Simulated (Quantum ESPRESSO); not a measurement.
# Density of states of 1H-TaSe₂ monolayer

1H-TaSe₂ monolayer, with a = 3.361 Å in the plane. An LDA calculation by Quantum ESPRESSO (a plane-wave cutoff of 544 eV and 12 × 12 × 1 k-points). The curves are smoothed (Gaussian, σ = 0.16 eV). Zero is the Fermi level.

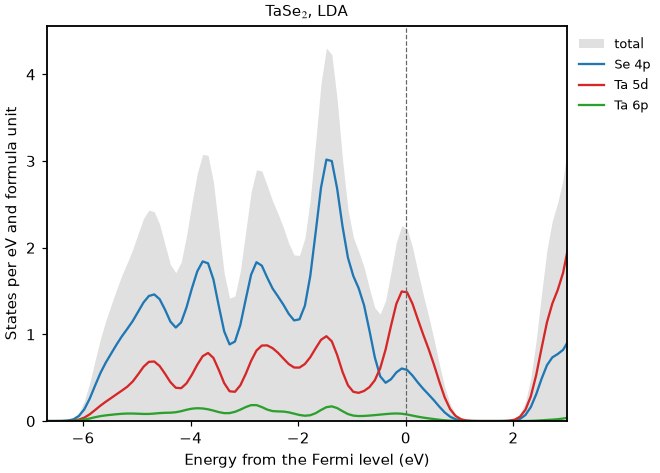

At the Fermi level the density of states is 2.2 states per eV and formula unit, mostly Ta 5d (67 %) with Se 4p (27 %). That is read off the smoothed curve; the run's unsmoothed value, 2.5, hangs more on the mesh. The Fermi level lies at a peak of the curve, which within 1.5 eV falls to 1.2 below and 7.3 × 10⁻⁵ above. From the Fermi level filled states run without a break down to −6.1 eV; the lowest 1 eV of this range is a mix of Se 4p (58 %), Ta 5d (20 %) and Ta 6s (12 %). The tallest filled peak in the plot stands near −1.5 eV and is mainly Se 4p (70 %) with Ta 5d (23 %).

The run has no spin–orbit coupling, which matters for Ta. The real material distorts into a charge-density wave below some temperature, which this small cell can't hold.

Wall times in the study that this comes from, which may hold more runs than are used here (TaSe2, 3 atoms, k-mesh 12×12×1, cutoff 544.2 eV), all on 8 MPI ranks of Arm Neoverse N1, shared host:

| program | run | level | wall time |
| --- | --- | --- | --- |
| Quantum ESPRESSO's pw.x | SCF | LDA, spin-polarised | 32 s |
| Quantum ESPRESSO's projwfc.x | projections | LDA | 1.5 s |

Each time is that of one step. Some steps read the files of earlier runs, which need not all be listed here.

[This study's Quantum ESPRESSO runs used version 7.5.]
